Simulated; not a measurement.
**Run report: CrAu4, geometry relaxation (part 1 of 2)**

System: CrAu4 (5 atoms in the cell).
Method: DFT PBE, spin-orbit coupling, plane waves, PAW.

The structure derives from a Materials Project entry. It belongs to a series of runs on one base structure; here: volume 17.214 Å³/atom.

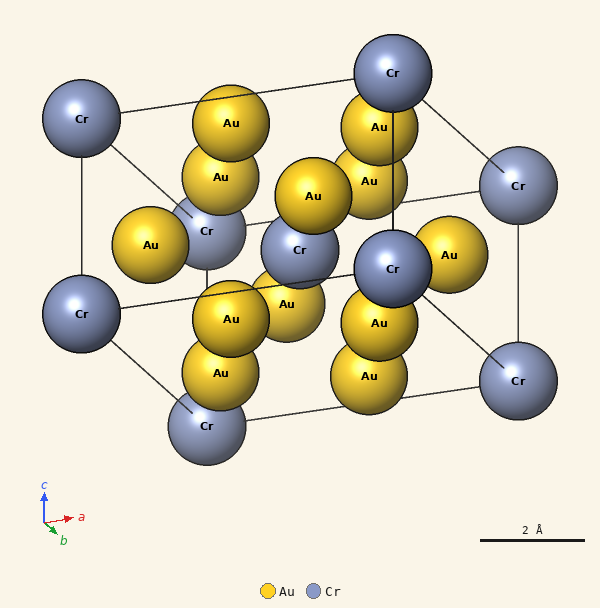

Fig. 1: The starting structure (spheres-only view of the cell 2 times as large as that of the calculation, set on its symmetry axes, seen at an oblique angle). An atom can appear more than once, as a periodic image.

### Input
```yaml
crystal:
  lattice:
    - [-3.2544800605, 3.2544800605, 2.0316068125]
    - [3.2544800605, -3.2544800605, 2.0316068125]
    - [3.2544800605, 3.2544800605, -2.0316068125]
  atoms:
    - { symbol: Au, position: [0.3978773106, 0.203591012, 0.6014683226] }
    - { symbol: Au, position: [0.6021226894, 0.796408988, 0.3985316774] }
    - { symbol: Au, position: [0.796408988, 0.3978773106, 0.1942862986] }
    - { symbol: Au, position: [0.203591012, 0.6021226894, 0.8057137014] }
    - { symbol: Cr, position: [0.0, 0.0, 0.0], spin: 3.49, spin_axis: [0.0, 0.0, 1.0] }
basis:
  ecutwfc: 420
  ecutrho_ratio: 4
kpoints:
  mp_grid: { grid: [8, 8, 8] }
hamiltonian:
  xc: pbe
scf:
  occupations: { method: gaussian, width: 0.05 }
output:
  forces: true
  stress: true
  eigenvalues: true
  populations: true
magnetization:
  noncollinear: true
  spin_orbit: true
relax:
  f_tol: 0.01
  max_steps: 40
  cell: { stress_tol: 0.1, fix: [volume] }
```

Launched with:
```bash
dft run input.yaml --threads 4 --pin off --max-ram 7168MiB --backend cpu --events-out ev --progress --plain --runs-dir out
```

### What the program printed
```
Engine: dft, aarch64-unknown-linux-gnu
Pseudopotentials: kind: paw_fr
Pseudopotential: Au, paw_fr, valence charge 19, recommended cutoff 420 eV (normal), Au.paw#standard-fr
Pseudopotential: Cr, paw_fr, valence charge 14, recommended cutoff 420 eV (normal), Cr.paw#standard-fr
Functional definition: PBE
  parameter kappa = 0.804
  parameter beta = 0.06672455060314922
  exchange = pbe_x(kappa = kappa, mu = beta*pi^2/3)
  correlation = pbe_c(beta = beta)
Crystal: 5 atoms, lattice volume = 86.072 Å³
Basis set: ecut = 420 eV, 1687 PW (Γ), exchange–correlation on 72×72×72 points (8 copies of the dense FFT grid, shifted against one another)
Bands: 108, of which v1, the nominal top of the filled ones, is band 90 counted from 1 (89 counted from 0)
Symmetry: 8 space group operations
Magnetic group: BNS 87.75 (UNI 735), of the structure as read, at distance tolerance 4.4e-5 Å
k-points: 78 of 512
Projection manifold: j_resolved (fully-relativistic pseudo-atomic orbitals)
Non-local potential: Au, projectors of the file, l = 0: 3, l = 1: 4, l = 2: 4, l = 3: 2
Non-local potential: Cr, projectors of the file, l = 0: 3, l = 1: 4, l = 2: 6, l = 3: 2
PAW form: soft (Blöchl's): semilocal exchange-correlation on the pseudo side does not see the compensation charge
PAW one-centre angular grid: Au, 590 points (default); XC on 64 Gauss nodes
PAW one-centre angular grid: Cr, 590 points (default); XC on 64 Gauss nodes
Initial density: superposition of atomic densities (chi_scale 0.1, normalization cell, long waves kept (reshape's long-wave potential 0.00 eV rms))
Starting moments: Σ|m| = 3.49 μB on 1 of 5 sites
Initial wavefunctions: pseudopotential atomic-orbital guess
Functional: x = pbe(κ = 0.804, μ = 0.2195149727645171), c = pbe(β = 0.06672455060314922)
SCF iter   1: F=—  HF=-56132.274700 eV  |F-HF|=—  |Δ(HF+E_count)|=         —  Δρ=2.25e-1  dr2=7.61e1  dr2_m=5.96e-1  ethr=3.10e-3  |M|=3.08e0 ∫|m|=3.27e0 μB  |m|>n=0.0e0 m-floor=0.0e0 τ_xc=0.0e0 mc-row=0.0e0  β_m=0.30  ⟨swp⟩=5.9  Hψ=35742  notcnv=0  defer=173
preconditioner: auto → Kerker (q_TF=auto, 2.749 Å⁻¹)  [metal: Δε(μ)=0.001 eV  Ē_g=7.056 eV  σ=0.050 eV  W_gap=0.01  n_scr=36 (ndim 8)  ℏωp=28.3 eV  f_vac=0.000  D(μ)=3.92/eV (n_scr^D=36)]
spin=Noncollinear: Kerker preconditioning applied to the charge; magnetization (m_x, m_y, m_z) channels mix plain (no charge-response kernel on spin).
SCF iter   2: F=—  HF=-56126.579385 eV  |F-HF|=—  |Δ(HF+E_count)|=    5.70e0  Δρ=1.09e-1  dr2=9.03e0  dr2_m=9.51e-1  ethr=3.10e-3  |M|=2.77e0 ∫|m|=2.96e0 μB  |m|>n=0.0e0 m-floor=0.0e0 τ_xc=1.6e-3 mc-row=0.0e0  β_m=0.30  ⟨swp⟩=3.0  Hψ=17433  notcnv=0  defer=744
SCF iter   3: F=—  HF=-56125.429008 eV  |F-HF|=—  |Δ(HF+E_count)|=    1.15e0  Δρ=4.43e-2  dr2=2.99e0  dr2_m=7.60e-2  ethr=3.10e-3  |M|=3.46e0 ∫|m|=3.68e0 μB  |m|>n=0.0e0 m-floor=0.0e0 τ_xc=2.2e-3 mc-row=0.0e0  β_m=1.00  ⟨swp⟩=2.2  Hψ=14792  notcnv=0  defer=778
SCF iter   4: F=—  HF=-56124.951381 eV  |F-HF|=—  |Δ(HF+E_count)|=   4.78e-1  Δρ=1.67e-2  dr2=3.67e-1  dr2_m=5.52e-2  ethr=3.10e-3  |M|=3.66e0 ∫|m|=3.93e0 μB  |m|>n=0.0e0 m-floor=0.0e0 τ_xc=4.1e-3 mc-row=0.0e0  β_m=1.00  ⟨swp⟩=2.0  Hψ=14488  notcnv=0  defer=777
SCF iter   5: F=—  HF=-56125.048492 eV  |F-HF|=—  |Δ(HF+E_count)|=   9.71e-2  Δρ=3.18e-2  dr2=1.18e0  dr2_m=9.52e-2  ethr=4.08e-4  |M|=3.40e0 ∫|m|=3.66e0 μB  |m|>n=0.0e0 m-floor=0.0e0 τ_xc=5.2e-3 mc-row=0.0e0  β_m=0.30  ⟨swp⟩=3.4  Hψ=15917  notcnv=0  defer=777
SCF iter   6: F=—  HF=-56124.955557 eV  |F-HF|=—  |Δ(HF+E_count)|=   9.29e-2  Δρ=4.35e-3  dr2=1.52e-2  dr2_m=3.56e-3  ethr=4.08e-4  |M|=3.64e0 ∫|m|=3.90e0 μB  |m|>n=0.0e0 m-floor=0.0e0 τ_xc=5.8e-3 mc-row=0.0e0  β_m=1.00  ⟨swp⟩=2.1  Hψ=10752  notcnv=0  defer=775
SCF iter   7: F=—  HF=-56124.968911 eV  |F-HF|=—  |Δ(HF+E_count)|=   1.34e-2  Δρ=4.75e-3  dr2=3.62e-2  dr2_m=3.65e-3  ethr=1.69e-5  |M|=3.69e0 ∫|m|=3.97e0 μB  |m|>n=0.0e0 m-floor=0.0e0 τ_xc=6.3e-3 mc-row=0.0e0  β_m=1.00  ⟨swp⟩=2.0  Hψ=15325  notcnv=0  defer=775
SCF iter   8: F=—  HF=-56124.971902 eV  |F-HF|=—  |Δ(HF+E_count)|=   2.99e-3  Δρ=1.75e-3  dr2=5.13e-3  dr2_m=6.47e-5  ethr=1.69e-5  |M|=3.69e0 ∫|m|=3.96e0 μB  |m|>n=0.0e0 m-floor=0.0e0 τ_xc=6.5e-3 mc-row=0.0e0  β_m=1.00  ⟨swp⟩=2.6  Hψ=14244  notcnv=0  defer=775
SCF iter   9: F=—  HF=-56124.977905 eV  |F-HF|=—  |Δ(HF+E_count)|=   6.00e-3  Δρ=7.27e-4  dr2=6.65e-4  dr2_m=1.76e-5  ethr=5.70e-6  |M|=3.69e0 ∫|m|=3.96e0 μB  |m|>n=0.0e0 m-floor=0.0e0 τ_xc=6.6e-3 mc-row=0.0e0  β_m=0.30  ⟨swp⟩=1.5  Hψ=8326  notcnv=0  defer=775
Mixer restart at iter 9: flushing history
spin-set hold released at iteration 9 (site moments contracting): the magnetisation degrees of freedom join the quasi-Newton model from the next iteration; the mixer history was flushed
SCF iter  10: F=—  HF=-56124.981054 eV  |F-HF|=—  |Δ(HF+E_count)|=   3.15e-3  Δρ=4.32e-4  dr2=1.81e-4  dr2_m=1.28e-5  ethr=7.39e-7  |M|=3.69e0 ∫|m|=3.96e0 μB  |m|>n=0.0e0 m-floor=0.0e0 τ_xc=6.7e-3 mc-row=0.0e0  β_m=0.65  ⟨swp⟩=1.7  Hψ=10575  notcnv=0  defer=775
SCF iter  11: F=—  HF=-56124.984342 eV  |F-HF|=—  |Δ(HF+E_count)|=   3.29e-3  Δρ=9.50e-4  dr2=6.75e-4  dr2_m=1.78e-4  ethr=2.01e-7  |M|=3.70e0 ∫|m|=3.98e0 μB  |m|>n=0.0e0 m-floor=0.0e0 τ_xc=7.1e-3 mc-row=0.0e0  β_m=0.53  ⟨swp⟩=2.0  Hψ=14543  notcnv=0  defer=775
SCF iter  12: F=—  HF=-56124.984268 eV  |F-HF|=—  |Δ(HF+E_count)|=   7.40e-5  Δρ=2.18e-4  dr2=1.54e-5  dr2_m=9.43e-6  ethr=2.01e-7  |M|=3.69e0 ∫|m|=3.97e0 μB  |m|>n=0.0e0 m-floor=0.0e0 τ_xc=7.1e-3 mc-row=0.0e0  β_m=0.74  ⟨swp⟩=2.0  Hψ=14345  notcnv=0  defer=774
SCF iter  13: F=—  HF=-56124.984439 eV  |F-HF|=—  |Δ(HF+E_count)|=   1.71e-4  Δρ=6.05e-5  dr2=1.00e-6  dr2_m=7.33e-7  ethr=1.72e-8  |M|=3.70e0 ∫|m|=3.97e0 μB  |m|>n=0.0e0 m-floor=0.0e0 τ_xc=7.2e-3 mc-row=0.0e0  β_m=0.87  ⟨swp⟩=2.0  Hψ=13279  notcnv=0  defer=774
SCF iter  14: F=—  HF=-56124.984440 eV  |F-HF|=—  |Δ(HF+E_count)|=   3.07e-7  Δρ=2.04e-5  dr2=3.86e-7  dr2_m=3.47e-8  ethr=1.12e-9  |M|=3.70e0 ∫|m|=3.97e0 μB  |m|>n=0.0e0 m-floor=0.0e0 τ_xc=7.3e-3 mc-row=0.0e0  β_m=0.94  ⟨swp⟩=2.0  Hψ=11792  notcnv=0  defer=774
SCF iter  15: F=-56124.984439 eV  HF=-56124.984440 eV  |F-HF|=7.27e-8  |Δ(HF+E_count)|=   3.55e-9  Δρ=9.90e-6  dr2=9.05e-8  dr2_m=1.20e-8  ethr=1.11e-10  |M|=3.70e0 ∫|m|=3.97e0 μB  |m|>n=0.0e0 m-floor=0.0e0 τ_xc=7.3e-3 mc-row=0.0e0  ⟨swp⟩=8.6  Hψ=35004  notcnv=0
SCF 1 converged in 15 iterations: F = -56124.984439 eV  dr2 = 9.05e-8
  greatest PAW one-centre occupation: 1.000 electrons in one spin orbital (limit 2), on the Au atom at site 0 (counted from 0), in its partial waves of l = 0
relax step   1: F+E_penalty+E_count = -56124.98443944 eV  Δ(F+E_penalty+E_count) = +0.000e0 eV  max|allowed force component| = 5.970e-3 eV/Å  Δτ_max = 0.0000 Å  P = +0.002 GPa  Ω = 86.072 Å³  fix = [volume]  reactions: volume +0.002 GPa  (15 SCF iters, dr2 threshold 1.00e-7 eV, accepted)
Projection manifold: j_resolved (fully-relativistic pseudo-atomic orbitals)
Initial density: handed on by an earlier stage of this run
Starting moments: Σ|m| = 3.49 μB on 1 of 5 sites; this step starts from the density that it was given
Initial wavefunctions: pseudopotential atomic-orbital guess (no wavefunctions were taken with the density)
iter 1 solved again at ethr=2.53e-6 eV; its pass at ethr=3.10e-3 eV (dr2=2.28e-3 eV) is discarded
SCF iter   1: F=—  HF=-56124.984262 eV  |F-HF|=—  |Δ(HF+E_count)|=         —  Δρ=1.06e-5  dr2=1.00e-7  dr2_m=1.20e-8  ethr=2.53e-6  |M|=3.70e0 ∫|m|=3.97e0 μB  |m|>n=0.0e0 m-floor=0.0e0 τ_xc=7.3e-3 mc-row=0.0e0  β_m=0.30  ⟨swp⟩=3.2  Hψ=51010  notcnv=0
eigensolver tolerance schedule: the retry pair's looser diagonalisation over-reported the residual by 22762.47 of it (diagonalisation noise at an unbounded share of the residual, at the tolerance the schedule requests for it); recorded, not acted on — ethr = c·dr2/N_el stays at c = 1.0e-1
preconditioner: auto → Kerker (q_TF=auto, 2.749 Å⁻¹)  [metal: Δε(μ)=0.012 eV  Ē_g=8.094 eV  σ=0.050 eV  W_gap=0.13  n_scr=36 (ndim 8)  ℏωp=28.3 eV  f_vac=0.000  D(μ)=2.03/eV (n_scr^D=16)]
spin=Noncollinear: Kerker preconditioning applied to the charge; magnetization (m_x, m_y, m_z) channels mix plain (no charge-response kernel on spin).
SCF iter   2: F=—  HF=-56124.984440 eV  |F-HF|=—  |Δ(HF+E_count)|=   1.77e-4  Δρ=4.14e-6  dr2=2.15e-8  dr2_m=8.30e-10  ethr=1.11e-10  |M|=3.70e0 ∫|m|=3.97e0 μB  |m|>n=0.0e0 m-floor=0.0e0 τ_xc=7.3e-3 mc-row=0.0e0  β_m=0.29  ⟨swp⟩=3.1  Hψ=20919  notcnv=0
SCF iter   3: F=—  HF=-56124.984440 eV  |F-HF|=—  |Δ(HF+E_count)|=  2.55e-10  Δρ=3.04e-6  dr2=1.10e-8  dr2_m=4.31e-10  ethr=2.38e-11  |M|=3.70e0 ∫|m|=3.97e0 μB  |m|>n=0.0e0 m-floor=0.0e0 τ_xc=7.3e-3 mc-row=0.0e0  β_m=0.64  ⟨swp⟩=1.2  Hψ=8442  notcnv=0
SCF iter   4: F=-56124.984440 eV  HF=-56124.984440 eV  |F-HF|=2.84e-10  |Δ(HF+E_count)|=   1.05e-9  Δρ=9.86e-7  dr2=8.68e-10  dr2_m=4.00e-11  ethr=1.11e-12  |M|=3.70e0 ∫|m|=3.97e0 μB  |m|>n=0.0e0 m-floor=0.0e0 τ_xc=7.3e-3 mc-row=0.0e0  ⟨swp⟩=3.3  Hψ=31983  notcnv=0
SCF 2 converged in 4 iterations: F = -56124.984440 eV  dr2 = 8.68e-10
  greatest PAW one-centre occupation: 1.000 electrons in one spin orbital (limit 2), on the Au atom at site 1 (counted from 0), in its partial waves of l = 0
relax step   2: F+E_penalty+E_count = -56124.98443951 eV  Δ(F+E_penalty+E_count) = -6.492e-8 eV  max|allowed force component| = 5.974e-3 eV/Å  Δτ_max = 0.0000 Å  P = +0.002 GPa  Ω = 86.072 Å³  fix = [volume]  reactions: volume +0.002 GPa  stress off target by 4.18e-2 GPa on what of the cell is left free  SCF on the basis re-selected at this cell (its energy is not comparable with the rows above)  (4 SCF iters)
```

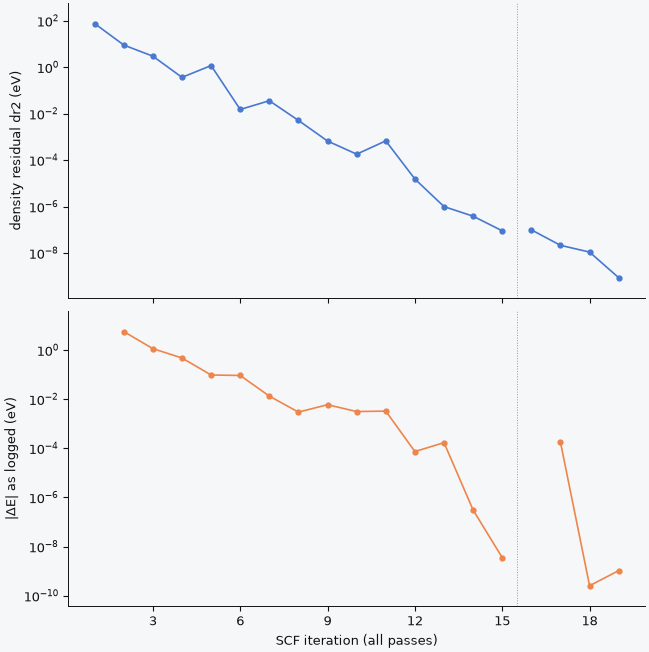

Fig. 2: Convergence of the self-consistent field: density residual dr2 and size of the energy change against the SCF iteration. The dotted lines part the SCF passes of the relaxation: geometry steps, rejected trials and re-solves on a re-selected basis. The passes take 15 and 4 iterations.

```
basis re-selected at this cell: Δ(F+E_penalty+E_count) = -6.492e-8 eV, ΔP = +0.000 GPa vs the last step (what re-selecting the basis moved, of the pressure what is left beyond the Pulay correction that the steps carried, after the strain that the cell walked since its last selection, with what the two solves' SCF thresholds leave and, on support functions, any second-order correction that the steps lacked; it is no measure of the basis error at this ecutwfc). This SCF's stress stands 4.18e-2 GPa from its target on what of the cell is left free (relax.cell.stress_tol is 1.00e-1 GPa) and its largest allowed force component is 5.97e-3 eV/Å (relax.f_tol is 1.00e-2 eV/Å): within both
SCF converged after 4 iterations
Magnetization: |M| = 3.6959 μB,  M = (+0.0000, -0.0000, +3.6959) μB
Absolute magnetization: 3.9857 μB (∫|m|, with the PAW one-centre terms)
  site 0: m = (-0.0000, -0.0000, +0.0080) μB, |m| = 0.0080 μB  (R = 1.18 Å)
  site 1: m = (+0.0000, -0.0000, +0.0080) μB, |m| = 0.0080 μB  (R = 1.18 Å)
  site 2: m = (-0.0000, -0.0000, +0.0080) μB, |m| = 0.0080 μB  (R = 1.18 Å)
  site 3: m = (-0.0000, -0.0000, +0.0080) μB, |m| = 0.0080 μB  (R = 1.18 Å)
  site 4: m = (+0.0000, +0.0000, +3.4962) μB, |m| = 3.4962 μB  (R = 1.19 Å)
Free energy (F): -56124.984440 eV
Harris-Foulkes:  -56124.984440 eV  (|F-HF|=2.84e-10)
Internal energy: -56124.981898 eV  (E = F + TS)
E sigma→0 (E₀):  -56124.983169 eV
Entropy (-TS):   -0.002541 eV (-0.508 meV/atom)
Fermi energy:    18.786993 eV
```

Time and hardware: the PBE fixed-volume relaxation with spin-orbit coupling behind this (5 atoms in its input) took 2.6 min on 4 threads of Arm Neoverse V2, with a peak memory of 1.7 GiB. The host was shared, so the time is rough. The program was a development build.
